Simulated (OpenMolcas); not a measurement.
## Multiconfigurational calculation, with input and output: Cr⁴⁺

Cr⁴⁺, among 5 point charges of −1 e at 1.72 Å, square pyramid (C4v), axial distortion 0.96, whose field is part of the energies. Computed at this level: state-averaged CASSCF, active space 2 electrons in the shell 3d, basis ANO-RCC-VTZP, DKH2 scalar Hamiltonian, spin-orbit coupling by RASSI with atomic mean-field integrals (OpenMolcas).

## Input file
```
&GATEWAY
Coord
1

Cr 0.0 0.0 0.0
Basis=ANO-RCC-VTZP
Group=NoSym
NoMove
AngMom=0.0 0.0 0.0
AMFI
XField
5 Angstrom 0
1.720000 0.000000 0.000000 -1.000000
0.000000 1.720000 0.000000 -1.000000
-1.720000 0.000000 0.000000 -1.000000
0.000000 -1.720000 0.000000 -1.000000
0.000000 0.000000 1.651200 -1.000000
&SEWARD
&RASSCF
FileOrb=start.orb
Symmetry=1
Spin=3
nActEl=2 0 0
Inactive=9
Ras2=5
CIRoot=10 10 1
SDav=10
CIMx=300
Iter=120 100
PrWF=0.3
OrbListing=Nothing
MaxOrb=0
>>> COPY $Project.JobIph JOB001
&RASSCF
FileOrb=start.orb
Symmetry=1
Spin=1
nActEl=2 0 0
Inactive=9
Ras2=5
CIRoot=15 15 1
SDav=15
CIMx=300
Iter=120 100
PrWF=0.3
OrbListing=Nothing
MaxOrb=0
>>> COPY $Project.JobIph JOB002
&RASSI
NrOfJobIphs=2 10 15
1 2 3 4 5 6 7 8 9 10
1 2 3 4 5 6 7 8 9 10 11 12 13 14 15
IphNames
JOB001
JOB002
EJob
SpinOrbit
DIPRint=1.0
SOCoupling=1000.0
Subsets=2
Property=9
'ANGMOM' 1 'ANGMOM' 2 'ANGMOM' 3 'MLTPL  1' 1 'MLTPL  1' 2 'MLTPL  1' 3
'AMFI' 1 'AMFI' 2 'AMFI' 3
SOProperty=3
'ANGMOM' 1 'ANGMOM' 2 'ANGMOM' 3
```

The file start.orb holds starting orbitals from an earlier step. A driver script formed the levels outside the program, from RASSI's spin-orbit matrix and the active-space energies, averaged over the components of each term or state.

Hardware: 1 CPU thread, shared host.

Command:
```bash
OMP_NUM_THREADS=1 MOLCAS_MEM=1689 MOLCAS_PROJECT=a pymolcas a.inp > a.log  # once for each step of the input, in one work folder
```

## Log (extracts)
```
--- SEWARD ---
Basis set label: CR.ANO-RCC...6S5P3D2F1G.

      Electronic valence basis set:
      ------------------
      Associated Effective Charge  24.000000 au
      Associated Actual Charge     24.000000 au
      Nuclear Model: Point charge

      Shell  nPrim  nBasis  Cartesian Spherical Contaminant
         s      21       6        X
         p      15       5        X
         d      10       3                 X
         f       6       2                 X
         g       4       1                 X
                  Relativistic Douglas-Kroll-Hess integrals:
                    - DKH order of Hamiltonian: 2
                    - DKH order of Properties : 0
                  Atomic mean-field integrals
--- RASSCF ---
Wave function specifications:
      -----------------------------

      Number of closed shell electrons          18
      Number of electrons in active shells       2
      Max number of holes in RAS1 space          0
      Max nr of electrons in RAS3 space          0
      Number of inactive orbitals                9
      Number of active orbitals                  5
      Number of secondary orbitals              45
      Spin quantum number                      1.0
      State symmetry                             1
Orbital specifications:
      -----------------------

      Symmetry species                           1
                                                 a
      Frozen orbitals                            0
      Inactive orbitals                          9
      Active orbitals                            5
      RAS1 orbitals                              0
      RAS2 orbitals                              5
      RAS3 orbitals                              0
      Secondary orbitals                        45
      Deleted orbitals                           0
      Number of basis functions                 59
      Number of CSFs                            10
      Number of root(s) required                10
      Iter CI   SX   CI       RASSCF       Energy    max ROT     max BLB   max BLB  Level Ln srch  Step   QN
          iter iter root      energy       change     param      element    value   shift minimum  type update
 Nr of preliminary CI iterations:   1
      Total energies have been shifted. Add                -1000.00 au
        1   1   12    0   -51.73682893    0.00E+00  -3.00E-01*   7  21 1 -6.01E-01*  0.00   0.00    SX    NO
        2   1   14    0   -52.17537307   -4.39E-01* -2.33E-02    9  23 1  1.78E-01*  0.08   0.00    SX    NO
        3   1   14    0   -52.19094458   -1.56E-02* -2.04E-02    7  21 1 -3.82E-02*  0.00   0.00    SX    NO
        4   1   13    0   -52.19216010   -1.22E-03*  1.82E-02    9  23 1  1.63E-02*  0.03   0.00    SX    NO
        5   1   13    0   -52.19233295   -1.73E-04*  1.07E-02    7  21 1 -6.21E-03*  0.01   0.63    QN   YES
        6   1   11    0   -52.19243111   -9.82E-05* -2.09E-03    7  21 1 -1.38E-03*  0.02   0.94    QN   YES
        7   1   11    0   -52.19243334   -2.23E-06* -8.50E-04    7  21 1  1.06E-03*  0.02   0.59    LS   YES
        8   1    9    0   -52.19243536   -2.02E-06* -3.13E-04    9  23 1  8.36E-05   0.02   1.00    QN   YES
        9   1    8    0   -52.19243544   -8.54E-08*  7.83E-05    9  23 1  4.62E-05   0.02   0.84    QN   YES
       10   1    7    0   -52.19243545   -6.00E-09   1.58E-05    8  22 1 -1.02E-05   0.02   0.83    QN   YES
      Convergence after 10 iterations
       11   1    7    0   -52.19243545   -4.70E-10   1.58E-05    9  12 1  2.25E-06   0.02   0.83    QN   YES
      Natural orbitals and occupation numbers for root  1
      sym 1:   0.104295   0.895705  -0.000000   0.895705   0.104295
      Natural orbitals and occupation numbers for root  2
      sym 1:   0.006669   0.006669   0.000000   0.993331   0.993331
      Natural orbitals and occupation numbers for root  3
      sym 1:   0.993331   0.993331   0.006669   0.006669  -0.000000
::    RASSCF root number  1 Total energy:  -1052.22992156
::    RASSCF root number  2 Total energy:  -1052.22563749
::    RASSCF root number  3 Total energy:  -1052.22563749
::    RASSCF root number  4 Total energy:  -1052.21838717
::    RASSCF root number  5 Total energy:  -1052.21399021
::    RASSCF root number  6 Total energy:  -1052.21399021
::    RASSCF root number  7 Total energy:  -1052.20393740
::    RASSCF root number  8 Total energy:  -1052.13799253
::    RASSCF root number  9 Total energy:  -1052.13799253
::    RASSCF root number 10 Total energy:  -1052.11686792
--- RASSCF ---
Wave function specifications:
      -----------------------------

      Number of closed shell electrons          18
      Number of electrons in active shells       2
      Max number of holes in RAS1 space          0
      Max nr of electrons in RAS3 space          0
      Number of inactive orbitals                9
      Number of active orbitals                  5
      Number of secondary orbitals              45
      Spin quantum number                      0.0
      State symmetry                             1
Orbital specifications:
      -----------------------

      Symmetry species                           1
                                                 a
      Frozen orbitals                            0
      Inactive orbitals                          9
      Active orbitals                            5
      RAS1 orbitals                              0
      RAS2 orbitals                              5
      RAS3 orbitals                              0
      Secondary orbitals                        45
      Deleted orbitals                           0
      Number of basis functions                 59
      Number of CSFs                            15
      Number of root(s) required                15
      Iter CI   SX   CI       RASSCF       Energy    max ROT     max BLB   max BLB  Level Ln srch  Step   QN
          iter iter root      energy       change     param      element    value   shift minimum  type update
 Nr of preliminary CI iterations:   1
      Total energies have been shifted. Add                -1000.00 au
        1   1   13    0   -52.10835757    0.00E+00   1.33E-02   10  27 1 -6.67E-03*  0.02   0.00    SX    NO
        2   1   13    0   -52.10885198   -4.94E-04*  4.86E-03    9  22 1 -8.17E-03*  0.00   0.00    SX    NO
        3   1   12    0   -52.10890349   -5.15E-05*  4.43E-03    9  22 1  2.78E-03*  0.01   0.00    SX    NO
        4   1   12    0   -52.10891444   -1.09E-05*  3.95E-03    9  22 1 -1.46E-03*  0.00   0.00    SX    NO
        5   1   12    0   -52.10891732   -2.88E-06*  1.77E-03    7  23 1  7.39E-04*  0.01   0.55    LS   YES
        6   1    9    0   -52.10892330   -5.99E-06* -2.02E-04    8  21 1 -2.46E-04*  0.01   1.01    QN   YES
        7   1    9    0   -52.10892339   -8.89E-08*  8.80E-05    9  22 1  1.33E-04*  0.01   0.63    QN   YES
        8   1    6    0   -52.10892344   -4.65E-08*  7.76E-06    7  23 1  2.26E-06   0.01   1.00    QN   YES
        9   1    5    0   -52.10892344   -6.46E-11  -2.62E-06    7  23 1 -2.00E-06   0.01   0.62    QN   YES
      Convergence after  9 iterations
       10   1    5    0   -52.10892344   -4.07E-11  -2.62E-06    6  16 1 -1.52E-07   0.01   0.62    QN   YES
      Natural orbitals and occupation numbers for root  1
      sym 1:  -0.000000   0.652606   0.347394   0.652606   0.347394
      Natural orbitals and occupation numbers for root  2
      sym 1:   0.000000   0.787730   0.212270   0.787730   0.212270
      Natural orbitals and occupation numbers for root  3
      sym 1:  -0.000000   0.747989   0.747989   0.252011   0.252011
::    RASSCF root number  1 Total energy:  -1052.15532309
::    RASSCF root number  2 Total energy:  -1052.15161182
::    RASSCF root number  3 Total energy:  -1052.14858019
::    RASSCF root number  4 Total energy:  -1052.14858019
::    RASSCF root number  5 Total energy:  -1052.14270376
::    RASSCF root number  6 Total energy:  -1052.11804670
::    RASSCF root number  7 Total energy:  -1052.11712612
::    RASSCF root number  8 Total energy:  -1052.11712612
::    RASSCF root number  9 Total energy:  -1052.11471900
::    RASSCF root number 10 Total energy:  -1052.10395991
::    RASSCF root number 11 Total energy:  -1052.10285737
::    RASSCF root number 12 Total energy:  -1052.10285737
::    RASSCF root number 13 Total energy:  -1052.08561343
::    RASSCF root number 14 Total energy:  -1052.08431423
::    RASSCF root number 15 Total energy:  -1051.94043230
--- RASSI ---
SPIN-FREE ENERGIES:
  (Shifted by EMIN (a.u.) =      -1052.2299215624)

 SF State       Relative EMIN(au)   Rel lowest level(eV)    D:o, cm**(-1)      L_eff

     1             0.0000000000        0.0000000000              0.0000         3.0
     2             0.0042840760        0.1165756458            940.2460         3.0
     3             0.0042840760        0.1165756458            940.2460         3.0
     4             0.0115343960        0.3138669034           2531.5073         3.0
     5             0.0159313552        0.4335142598           3496.5283         3.0
     6             0.0159313552        0.4335142598           3496.5283         3.0
     7             0.0259841657        0.7070651704           5702.8652         3.0
    11             0.0745984718        2.0299278287          16372.4721         2.1
    12             0.0783097406        2.1309165976          17187.0014         2.4
    13             0.0813413748        2.2134115671          17852.3682         2.1
    14             0.0813413748        2.2134115671          17852.3682         2.1
    15             0.0872177978        2.3733171827          19142.0940         2.1
     8             0.0919290304        2.5015163523          20176.0900         1.0
     9             0.0919290304        2.5015163523          20176.0900         1.0
    16             0.1118748638        3.0442701302          24553.6945         4.0
    17             0.1127954466        3.0693204637          24755.7391         4.0
    18             0.1127954466        3.0693204637          24755.7391         4.0
    10             0.1130536448        3.0763463957          24812.4070         1.1
    19             0.1152025607        3.1348213759          25284.0395         3.9
    20             0.1259616509        3.4275911347          27645.3869         3.8
    21             0.1270641942        3.4575928660          27887.3672         3.9
    22             0.1270641942        3.4575928660          27887.3672         3.9
    23             0.1443081373        3.9268244638          31671.9752         4.0
    24             0.1456073350        3.9621774327          31957.1162         3.9
    25             0.2894892636        7.8774041666          63535.5494         0.2
     Dipole printing threshold changed to   1.00000000E+00

++ Dipole transition strengths (spin-free states):
   -----------------------------------------------
     for osc. strength at least  1.00000000E+00

  ( Max oscillator strength is only    3.6280656308978504E-006 )
--
Eigenvalues of complex Hamiltonian:
   -----------------------------------
  (Shifted by EMIN (a.u.) =      -1052.2299215624)

 SO State       Relative EMIN(au)   Rel lowest level(eV)    D:o, cm**(-1)     J-value

     1            -0.0011064105        0.0000000000              0.0000         2.5
     2            -0.0005901927        0.0140470034            113.2967         2.7
     3            -0.0005901927        0.0140470034            113.2967         2.7
     4             0.0034528947        0.1240650157           1000.6518         2.0
     5             0.0040314212        0.1398075217           1127.6237         2.5
     6             0.0042103180        0.1446755537           1166.8870         2.8
     7             0.0044433590        0.1510169207           1218.0336         2.9
     8             0.0044433590        0.1510169207           1218.0336         2.9
     9             0.0051764896        0.1709664226           1378.9372         3.4
    10             0.0116739341        0.3477708933           2804.9614         2.8
    11             0.0116739341        0.3477708933           2804.9614         2.8
    12             0.0120638760        0.3583817530           2890.5438         3.1
    13             0.0142456063        0.4177496593           3369.3782         1.8
    14             0.0146714732        0.4293380884           3462.8452         2.2
    15             0.0157885107        0.4597342278           3708.0066         2.1
    16             0.0157885107        0.4597342278           3708.0066         2.1
    17             0.0174645408        0.5053413297           4075.8527         1.9
    18             0.0175261279        0.5070171999           4089.3695         2.0
    19             0.0263045282        0.7458896405           6016.0057         2.7
    20             0.0263045282        0.7458896405           6016.0057         2.7
    21             0.0263249554        0.7464454924           6020.4889         3.0
    22             0.0744997407        2.0573481834          16593.6322         1.2
    23             0.0780927398        2.1551186705          17382.2043         1.5
    24             0.0811362233        2.2379360751          18050.1717         1.9
    25             0.0811362233        2.2379360751          18050.1717         1.9
    26             0.0868109614        2.3923535635          19295.6328         1.9
    27             0.0911927580        2.5115883236          20257.3260         1.0
    28             0.0914309509        2.5180698828          20309.6033         1.0
    29             0.0921138291        2.5366519448          20459.4777         1.3
    30             0.0921138291        2.5366519448          20459.4777         1.3
    31             0.0928481015        2.5566325152          20620.6319         1.0
    32             0.0929229893        2.5586703165          20637.0679         1.0
    33             0.1118958235        3.0749474357          24801.1236         4.0
    34             0.1126762309        3.0961834041          24972.4033         3.4
    35             0.1126762309        3.0961834041          24972.4033         3.4
    36             0.1132077698        3.1106473132          25089.0626         1.7
    37             0.1132784439        3.1125704531          25104.5737         2.2
    38             0.1132784439        3.1125704531          25104.5737         2.2
    39             0.1152399549        3.1659458878          25535.0757         3.4
    40             0.1260063961        3.4589156763          27898.0364         3.3
    41             0.1270928171        3.4884786975          28136.4782         2.9
Weights of the five most important spin-orbit-free states for each spin-orbit state.

 SO State  Total energy (au)           Spin-free states, spin, and weights
 -------------------------------------------------------------------------------------------------------
    1        -0.001106       1 1.0  0.8364    3 1.0  0.0771    2 1.0  0.0771    5 1.0  0.0045    6 1.0  0.0045
    2        -0.000590       1 1.0  0.8957    2 1.0  0.0733    3 1.0  0.0259    5 1.0  0.0017    4 1.0  0.0017
    3        -0.000590       1 1.0  0.8957    3 1.0  0.0733    2 1.0  0.0259    6 1.0  0.0017    4 1.0  0.0017
    4         0.003453       2 1.0  0.4601    3 1.0  0.4601    4 1.0  0.0639    5 1.0  0.0075    6 1.0  0.0075
    5         0.004031       2 1.0  0.4922    3 1.0  0.4922    6 1.0  0.0075    5 1.0  0.0075    7 1.0  0.0005
    6         0.004210       3 1.0  0.4950    2 1.0  0.4950    5 1.0  0.0050    6 1.0  0.0050   23 0.0  0.0000
    7         0.004443       3 1.0  0.8575    1 1.0  0.0999    4 1.0  0.0406    7 1.0  0.0013    5 1.0  0.0004
    8         0.004443       2 1.0  0.8575    1 1.0  0.0999    4 1.0  0.0406    7 1.0  0.0013    6 1.0  0.0004
    9         0.005176       3 1.0  0.4186    2 1.0  0.4186    1 1.0  0.1592    5 1.0  0.0016    6 1.0  0.0016
   10         0.011674       4 1.0  0.9472    3 1.0  0.0214    2 1.0  0.0214    7 1.0  0.0090    1 1.0  0.0006
   11         0.011674       4 1.0  0.9472    2 1.0  0.0214    3 1.0  0.0214    7 1.0  0.0090    1 1.0  0.0006
   12         0.012064       4 1.0  0.9358    2 1.0  0.0314    3 1.0  0.0314    6 1.0  0.0007    5 1.0  0.0007
```

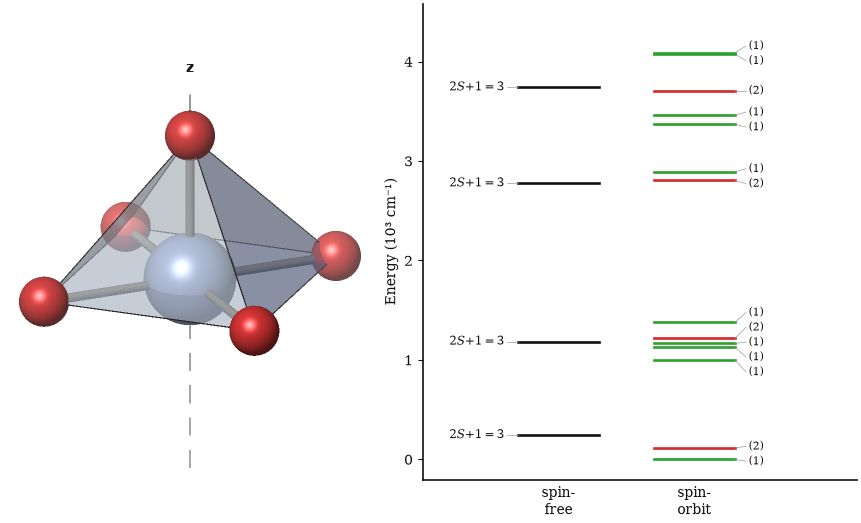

Figure 1. Cr⁴⁺ (3d²) among 5 point charges of −1 e at 1.72 Å, arranged as: square pyramid (C4v), axial distortion 0.96, with its levels. Labels give the representation in O, Td, D4 or D3 as the site allows (double group for half-integer spin) where it could be assigned and, in brackets, the degeneracy; spin-free states, where drawn, share the zero of the spin-orbit levels. The ground level is non-degenerate, 100 % from states of spin multiplicity 3. The next level lies at 113 cm⁻¹.

## Results in brief

```
                                 quantity                value
                                  outcome            converged
      energy of the lowest spin-free term  −1052.22992 hartree
    energy of the lowest spin-orbit level  −1052.23103 hartree
largest spread among components of a term             0.0 cm⁻¹
                                wall time                5.5 s
```

## Notes

Without dynamic correlation the splittings between terms come out too large, often by 20 to 50 %. To bear in mind: point charges lack covalency, field too small at true ligand charges.
